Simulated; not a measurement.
# TaSe2 (P6_3/mmc): cost and accuracy of phonon frequencies

Aim: how much do the phonons of TaSe2 (P6_3/mmc) hang on the functional and the potentials, and what does each cost?

Program: an electronic-structure code. Level of theory: DFT PBEsol, scalar-relativistic, plane waves, PAW; PAW set soft_1, in the first sound run; inputs show where later runs differ. Results are calculated unless marked as measured.

Experimental background.

“Doping effects on charge density instability in non-centrosymmetric PbxTaSe2” (2015, arxiv:1505.00748) reports for TaSe2, 2H hexagonal, by micro-Raman, 532 nm (single crystal grown by chemical vapour transport, cleaved, 300 K): Raman mode (E2g(1), in-plane Ta-Se stretching) 209 cm⁻¹; Raman mode (A1g, out-of-plane Se vibration) 236 cm⁻¹.

This is a report of a sequence of runs, with most program output left out.

## 1. Starting point

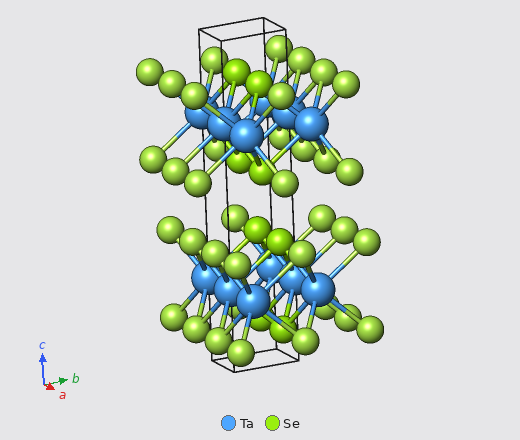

The cell as given, slightly off an axis (tantalum blue, selenium green). 2×1×1 cells are drawn. Some periodic images of atoms are drawn too.

## 2. Bringing the structure to rest

Harmonic phonons are second derivatives at a point where the forces vanish, and they are wanted at zero stress, so atoms and cell are relaxed first.

Input file input.yaml:

```yaml
crystal:
  lattice:
    - [3.43, 0.0, 0.0]
    - [-1.715, 2.970467135, 0.0]
    - [0.0, 0.0, 12.71]
  atoms:
    - { symbol: Ta, position: [0.0, 0.0, 0.25] }
    - { symbol: Ta, position: [0.0, 0.0, 0.75] }
    - { symbol: Se, position: [0.3333333333, 0.6666666667, 0.118] }
    - { symbol: Se, position: [0.6666666667, 0.3333333333, 0.618] }
    - { symbol: Se, position: [0.3333333333, 0.6666666667, 0.382] }
    - { symbol: Se, position: [0.6666666667, 0.3333333333, 0.882] }
kpoints:
  mp_grid: { grid: [12, 12, 4] }
hamiltonian:
  xc: pbesol
  pseudopotentials: { kind: paw, paw: { folder: soft_1 }, xc_functional: pbe }
scf:
  occupations: { method: gaussian, width: 0.1 }
output:
  forces: true
  stress: true
  eigenvalues: true
relax:
  adjacent_minimum: "off"
  f_tol: 0.005
  max_steps: 80
  cell: { stress_tol: 0.05 }
```

The run is started by

```console
$ dft run input.yaml --threads 16 --pin off --max-ram 61440MiB --backend cuda --events-out ev --progress --plain --runs-dir out --max-vram 78GiB
```

Elapsed: 5.8 s, on 1 × NVIDIA GB200 with 16 threads of Arm Neoverse V2, shared host; peak memory 1 GiB; 13 s of CPU time.

Relaxation path:

| step | energy less that of the first step (eV) | largest force component (eV/Å) | pressure (GPa) | volume (Å³) |
| --- | --- | --- | --- | --- |
| 1 | 0.0000 | 0.1835 | -1.41 | 129.50 |
| 2 | 0.0054 | 0.2528 | 1.94 | 126.87 |
| 3 | -0.0072 | 0.0009 | -0.04 | 128.17 |
| 4 | -0.0072 | 0.0179 | 0.02 | 127.83 |
| 5 | -0.0073 | 0.0003 | 0.00 | 128.05 |
| 6 | -0.0071 | 0.0003 | 0.00 | 128.05 |

The log counts 1 steps on a newly chosen plane-wave basis, not all of them marked here; energy and pressure can jump at such steps. Relaxation steps 2, 4 were tried and not accepted.

Forces are held to the 24 operations that the run works with; a distortion that breaks them can't arise in this run.

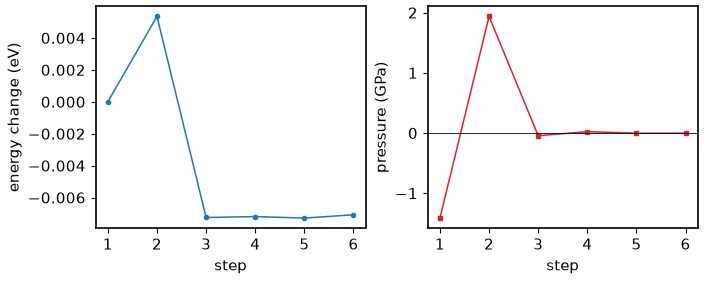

Energy and pressure along the relaxation.

| conventional cell, symmetrised | before | after | change |
| --- | --- | --- | --- |
| a (Å) | 3.430 | 3.417 | -0.4 % |
| b (Å) | 3.430 | 3.417 | -0.4 % |
| c (Å) | 12.710 | 12.662 | -0.4 % |
| volume (Å³/atom) | 21.58 | 21.34 | -1.1 % |

The relaxed structure:

```xyz
6
Lattice="3.4171 0.0000 0.0000 -1.7086 2.9593 0.0000 0.0000 0.0000 12.6624" Properties=species:S:1:pos:R:3 pbc="T T T"
Ta    0.0000    0.0000    3.1656
Ta    0.0000    0.0000    9.4968
Se    0.0000    1.9729    1.4958
Se    1.7086    0.9864    7.8270
Se    0.0000    1.9729    4.8354
Se    1.7086    0.9864   11.1666
```

Numbers from this step:

```yaml
pressure: -0.002136 GPa
volume_per_atom: 21.34 Å³
gap_on_the_k_mesh: 0 eV
```

In this step the volume went from 21.58 to 21.34 Å³/atom.

## 3. Relaxing to small forces for the phonons

Phonons need a cell at rest on their own settings, so the relaxation is repeated with tight tolerances on forces and stress on the k mesh and occupations of the first response run.

input.yaml, the sections that differ from step 2:

```yaml
crystal:
  lattice:
    - [3.4171403147, 0.0, 0.0]
    - [-1.7085701573, 2.9593303208, 0.0]
    - [0.0, 0.0, 12.6623908047]
  atoms:
    - { symbol: Ta, position: [0.0, 0.0, 0.25] }
    - { symbol: Ta, position: [0.0, 0.0, 0.75] }
    - { symbol: Se, position: [0.3333333333, 0.6666666667, 0.118130559] }
    - { symbol: Se, position: [0.6666666667, 0.3333333333, 0.618130559] }
    - { symbol: Se, position: [0.3333333333, 0.6666666667, 0.381869441] }
    - { symbol: Se, position: [0.6666666667, 0.3333333333, 0.881869441] }
scf:
  occupations: { method: methfessel_paxton, width: 0.2 }
relax:
  adjacent_minimum: "off"
  f_tol: 0.001
  max_steps: 60
  cell: { stress_tol: 0.01 }
# kpoints, hamiltonian, output: as in step 2
```

Wall time 4.3 s (1 × NVIDIA GB200 with 16 threads); peak memory 1.1 GiB; 10 s of CPU time.

Little changed from the start: no atom moved by 0.005 Å and no cell edge by 0.1 %.

Numbers from this step:

| Property | Result |
| --- | --- |
| pressure | -0.001452 GPa |
| volume per atom | 21.32 Å³ |

The largest force component left is 0.68 meV/Å and the pressure is -0.001 GPa, within the tolerances set. The cell now holds 21.32 Å³/atom.

## 4. Phonons at this level, level PBEsol, PAW; PAW set soft 1

Phonons at the base level, against which the other rungs are read.

input.yaml, the sections that differ from step 3:

```yaml
crystal:
  lattice:
    - [3.4168759383, 0.0, 0.0]
    - [-1.7084379691, 2.9591013642, 0.0]
    - [0.0, 0.0, 12.6511924696]
  atoms:
    - { symbol: Ta, position: [0.0, 0.0, 0.25] }
    - { symbol: Ta, position: [0.0, 0.0, 0.75] }
    - { symbol: Se, position: [0.3333333333, 0.6666666667, 0.1179985061] }
    - { symbol: Se, position: [0.6666666667, 0.3333333333, 0.6179985061] }
    - { symbol: Se, position: [0.3333333333, 0.6666666667, 0.3820014939] }
    - { symbol: Se, position: [0.6666666667, 0.3333333333, 0.8820014939] }
output:
  eigenvalues: true
phonons:
  method: dfpt
# kpoints, hamiltonian, scf: as in step 3
# relax: removed
```

It took 5.4 s on 1 × NVIDIA GB200 with 16 threads; peak memory 3.3 GiB; 19 s of CPU time.

Numbers from this step:

```yaml
sum_rule_residual_before_enforcement: 5.36e-5 eV/Å²
point_group: 6/mmm
highest_optical_mode_at_the_zone_centre_no_lo_to_term: 266.6 cm⁻¹
lowest_optical_zone_centre_mode: 20.9 cm⁻¹
```

Patterns of degenerate modes are one choice out of their space. The modes at Γ (shares of kinetic energy by element, %):

| mode | frequency (cm⁻¹) | symmetry | Ta % | Se % |
| --- | --- | --- | --- | --- |
| 1 | 0.0 | acoustic | 53 | 47 |
| 2 | 0.0 | acoustic | 53 | 47 |
| 3 | 0.0 | acoustic | 53 | 47 |
| 4 | 20.9 | E2g | 54 | 46 |
| 5 | 20.9 | E2g | 54 | 46 |
| 6 | 31.6 | B1g | 56 | 44 |
| 7 | 134.9 | E1g | 0 | 100 |
| 8 | 134.9 | E1g | 0 | 100 |
| 9 | 136.6 | E2u | 0 | 100 |
| 10 | 136.6 | E2u | 0 | 100 |
| 11 | 204.9 | E2g | 46 | 54 |
| 12 | 204.9 | E2g | 46 | 54 |
| 13 | 207.3 | E1u | 47 | 53 |
| 14 | 207.3 | E1u | 47 | 53 |
| 15 | 228.3 | B2u | 0 | 100 |
| 16 | 233.3 | A1g | 0 | 100 |
| 17 | 243.3 | A2u | 47 | 53 |
| 18 | 266.6 | B1g | 44 | 56 |

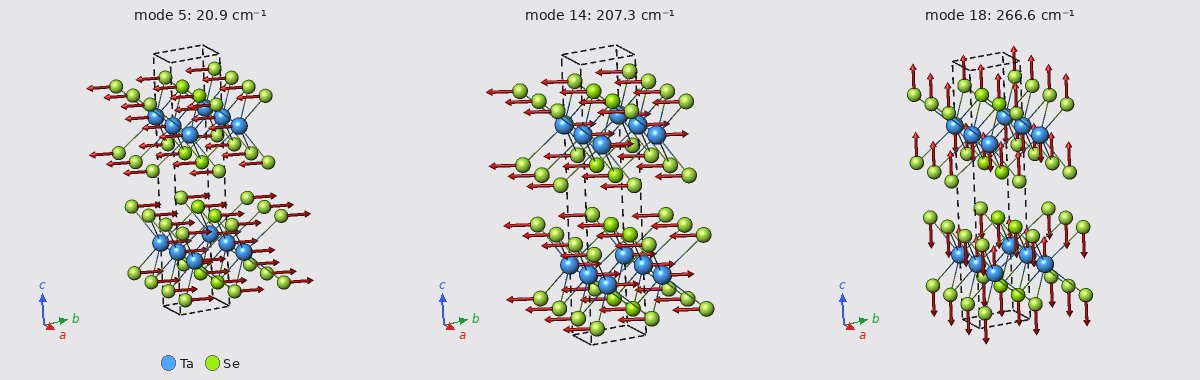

Displacement patterns of modes 5, 14 and 18 at Γ; arrows are exaggerated. 2×1×1 cells are drawn. Some periodic images of atoms are drawn too.

Acoustic zeros apart, the lowest mode solved is real, 20.9 cm⁻¹.

## 5. Relaxation at the next level

LDA is the simplest rung. It overbinds, so a smaller cell is to be expected. The cell is relaxed at this level first, starting from the base cell; the level goes from PBEsol, PAW; PAW set soft_1 to LDA, PAW; PAW set soft_1.

This step: DFT LDA, scalar-relativistic, plane waves, PAW; PAW set soft_1.

input.yaml, as its differences from that of step 4:

```diff
@@ -15,3 +15,3 @@
 hamiltonian:
-  xc: pbesol
+  xc: lda
   pseudopotentials: { kind: paw, paw: { folder: soft_1 }, xc_functional: pbe }
@@ -20,4 +20,9 @@
 output:
+  forces: true
+  stress: true
   eigenvalues: true
-phonons:
-  method: dfpt
+relax:
+  adjacent_minimum: "off"
+  f_tol: 0.001
+  max_steps: 60
+  cell: { stress_tol: 0.01 }
```

Run time: 5.5 s. Hardware: 1 × NVIDIA GB200 with 16 threads; peak memory 1 GiB.

The steps of the relaxation:

| step | energy less that of the first step (eV) | largest force component (eV/Å) | pressure (GPa) | volume (Å³) |
| --- | --- | --- | --- | --- |
| 1 | 0.0000 | 0.2165 | -2.69 | 127.91 |
| 2 | 0.0247 | 0.0956 | 3.84 | 116.64 |
| 3 | -0.0353 | 0.0274 | -0.47 | 123.66 |
| 4 | -0.0395 | 0.0049 | 0.29 | 120.98 |
| 5 | -0.0402 | 0.0019 | -0.01 | 121.95 |
| 6 | -0.0402 | 0.0002 | 0.00 | 121.85 |
| 7 | -0.0393 | 0.0004 | 0.00 | 121.85 |

The log counts 1 steps on a newly chosen plane-wave basis, not all of them marked here; energy and pressure can jump at such steps. Relaxation step 2 was tried and not accepted.

Forces are held to the 24 operations that the run works with; a distortion that breaks them can't arise in this run.

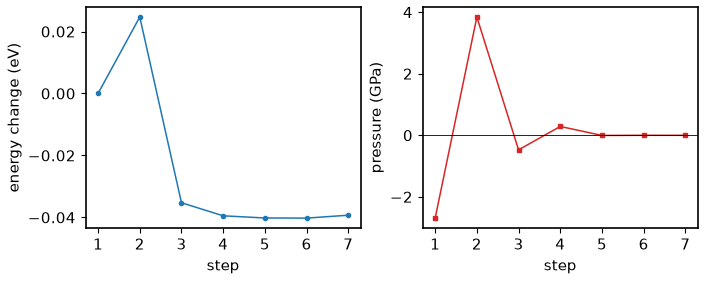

Energy and pressure along the relaxation.

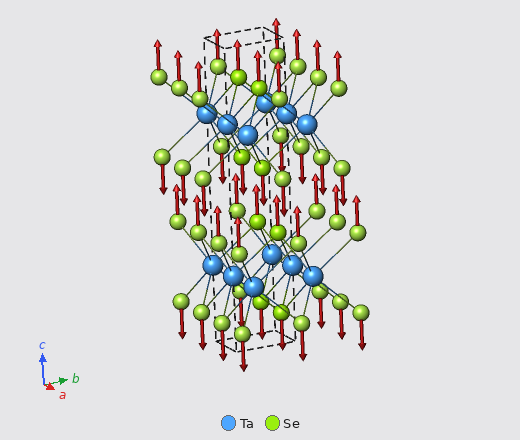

Displacements in the relaxation, exaggerated, measured against the changing cell; the longest in the cell stands for 0.05 Å. 2×1×1 cells are drawn. Some periodic images of atoms are drawn too.

| conventional cell, symmetrised | before | after | change |
| --- | --- | --- | --- |
| a (Å) | 3.417 | 3.393 | -0.7 % |
| b (Å) | 3.417 | 3.393 | -0.7 % |
| c (Å) | 12.651 | 12.224 | -3.4 % |
| volume (Å³/atom) | 21.32 | 20.31 | -4.7 % |

The atoms that moved most (Å, as changes of fractional coordinates times the final cell):

| atom | dx | dy | dz | length |
| --- | --- | --- | --- | --- |
| Se4 | 0.000 | 0.000 | -0.046 | 0.046 |
| Se5 | 0.000 | 0.000 | 0.046 | 0.046 |
| Se6 | 0.000 | 0.000 | 0.046 | 0.046 |
| Se3 | 0.000 | 0.000 | -0.046 | 0.046 |

The relaxed structure:

```xyz
6
Lattice="3.3926 0.0000 0.0000 -1.6963 2.9380 0.0000 0.0000 0.0000 12.2242" Properties=species:S:1:pos:R:3 pbc="T T T"
Ta    0.0000    0.0000    3.0561
Ta    0.0000    0.0000    9.1682
Se    0.0000    1.9587    1.3969
Se    1.6963    0.9793    7.5090
Se    0.0000    1.9587    4.7152
Se    1.6963    0.9793   10.8274
```

Numbers from this step:

```
pressure        : -0.001464 GPa
volume per atom : 20.31 Å³
```

The volume is 20.31 Å³/atom, -4.7 % against the base level.

## 6. Phonons at this level, level LDA, PAW; PAW set soft 1

Phonons at this level's own cell.

input.yaml, the sections that differ from step 5:

```yaml
crystal:
  lattice:
    - [3.3925676007, 0.0, 0.0]
    - [-1.6962838003, 2.9380497263, 0.0]
    - [0.0, 0.0, 12.2242228968]
  atoms:
    - { symbol: Ta, position: [0.0, 0.0, 0.25] }
    - { symbol: Ta, position: [0.0, 0.0, 0.75] }
    - { symbol: Se, position: [0.3333333333, 0.6666666667, 0.1142705438] }
    - { symbol: Se, position: [0.6666666667, 0.3333333333, 0.6142705438] }
    - { symbol: Se, position: [0.3333333333, 0.6666666667, 0.3857294562] }
    - { symbol: Se, position: [0.6666666667, 0.3333333333, 0.8857294562] }
output:
  eigenvalues: true
phonons:
  method: dfpt
# kpoints, hamiltonian, scf: as in step 5
# relax: removed
```

Run time: 5 s. Hardware: 1 × NVIDIA GB200 with 16 threads; peak memory 3.2 GiB; 18 s of CPU time.

This step gave:

| Quantity | Value |
| --- | --- |
| sum-rule residual before enforcement | 3.43e-5 eV/Å² |
| highest optical mode at the zone centre (no LO-TO term) | 272.1 cm⁻¹ |
| lowest optical zone-centre mode | 26.55 cm⁻¹ |

The highest optical mode at the zone centre (no LO-TO term) is 272.1 cm⁻¹, +5.5 cm⁻¹ against the base run, at a volume -4.7 % from the base. Acoustic zeros apart, the lowest mode solved is real, 26.6 cm⁻¹.

## 7. Outcome

```yaml
highest_optical_mode_at_the_zone_centre_no_lo_to_term_pbesol_paw_paw_set_soft_1: 267 cm⁻¹
highest_optical_mode_at_the_zone_centre_no_lo_to_term_lda_paw_paw_set_soft_1: 272 cm⁻¹
```

What this shows: Across the rungs the highest optical mode at the zone centre (no LO-TO term) spans 267 cm⁻¹ (PBEsol, PAW; PAW set soft_1) to 272 cm⁻¹ (LDA, PAW; PAW set soft_1), a spread of 2.0 % of the base value, while the cell spans 20.31 (LDA, PAW; PAW set soft_1) to 21.32 Å³/atom (PBEsol, PAW; PAW set soft_1). The lowest optical mode at Γ spans 21 cm⁻¹ (PBEsol, PAW; PAW set soft_1) to 27 cm⁻¹ (LDA, PAW; PAW set soft_1). Magnetic starts were tried first and their moments did not last, so the runs shown are non-magnetic; if the real compound is magnetic, its cell and modes can differ much. With no gap, or one that is small against the smearing, the frequencies hang on the k mesh and the smearing, most of all near Kohn anomalies. Spin-orbit coupling is left out, which can matter for the heavy elements here. The PAW files were made for PBE and serve the other functionals too. These are harmonic frequencies at zero temperature: anharmonic shifts, linewidths and thermal expansion are left out.

Comparison with the measured values:

| quantity | measured | PBEsol, PAW; PAW set soft_1 | LDA, PAW; PAW set soft_1 |
| --- | --- | --- | --- |
| Raman mode, E2g(1), in-plane Ta-Se … (cm⁻¹) | 209 | 205 (-2.0 %) | 208 (-0.3 %) |
| Raman mode, A1g, out-of-plane Se … (cm⁻¹) | 236 | 233 (-1.2 %) | 237 (+0.4 %) |

Measured values from arxiv:1505.00748 (2015).

Verdict: For the Raman mode, of the levels listed nearest comes LDA, PAW; PAW set soft_1 (-0.3 %, good agreement) and farthest PBEsol, PAW; PAW set soft_1 (-2.0 %, good agreement). For the Raman mode, of the levels listed nearest comes LDA, PAW; PAW set soft_1 (+0.4 %, good agreement) and farthest PBEsol, PAW; PAW set soft_1 (-1.2 %, good agreement). The grades are ours: good and fair within 3 and 7 % for the Raman mode. Zero-point motion and thermal expansion (measured at up to 300 K) are not in the computed Raman mode.

[Logs are printed without paths, hosts, clocks, repeated set-up lines and the standing remarks that a program may print on its own settings, such as how far it seeks lower states.]

[Hosts, paths, dates, database ids (printed as entryN), source tags and the programs' standing remarks are cut or masked in the printed files.]
